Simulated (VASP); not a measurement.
# Where the states of AlCu₃ lie

AlCu₃ (space group Fm3̄m, No. 225), a = 5.768 Å. Calculated in VASP with the PBEsol functional (a plane-wave cutoff of 450 eV and 14 × 14 × 14 k-points). The cell was relaxed with PBEsol. Zero is the Fermi level.

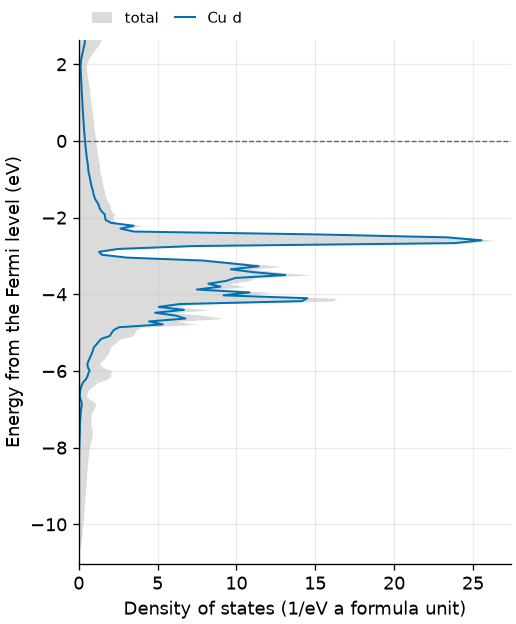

The density of states at the Fermi level is 1.1 per eV and formula unit; within 0.3 eV of it the states are a mix of Cu d (35 %) and Cu p (20 %). From about −10.5 eV up to zero the filled states follow one another without a break and hold 36 electrons a formula unit; taken together they are mostly Cu d (about 75 %). Of the uppermost eV alone Cu d makes up only about 45 %. Shares are parts of the total, and like the curves by orbital they count only what lies inside spheres round the atoms. Whether AlCu₃ takes this structure at room conditions isn't tested here.

Measured cost: 53 s on 2 MPI ranks of Intel Xeon 6975P-C (Granite Rapids), shared host (VASP, SCF and DOS, PBEsol, AlCu3, 4 atoms, k-mesh 14×14×14, cutoff 450 eV).
